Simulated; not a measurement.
# Bands of MoS₂ along high-symmetry lines

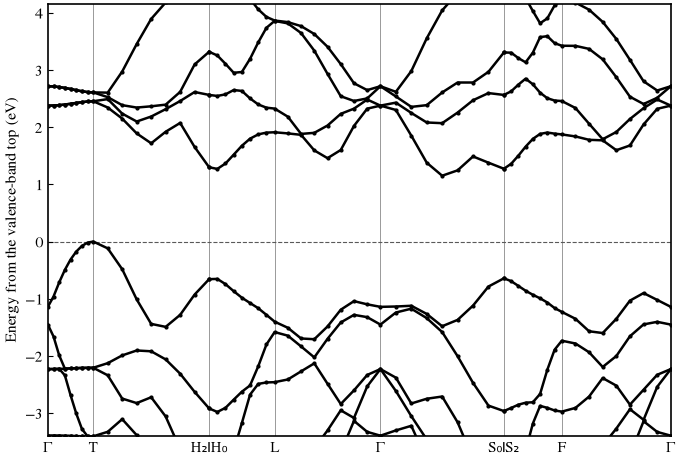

MoS₂ (space group R3m, No. 160), a = 3.143 Å and c = 18.847 Å. The plot shows bands taken from an r²SCAN calculation by the program (a plane-wave cutoff of 500 eV and 9 × 9 × 9 k-points). Dots are the computed points. Zero is the top of the valence band.

On the lines shown, the highest filled state is at T, the lowest empty one between S₀ and Γ (about 50 % of the way from S₀). The gap between them is 1.15 eV and indirect; the smallest vertical gap is 1.92 eV, at S₀. Spin–orbit coupling isn't included.

Measured cost: 5.5 s on 8 threads of Arm Neoverse V2, shared host (SCF, dense-mesh levels and bands, from a saved state, r2SCAN, MoS2, 3 atoms, k-mesh 9×9×9, cutoff 500 eV, dense mesh 12×12×12). The earlier runs whose files it reads are not counted.
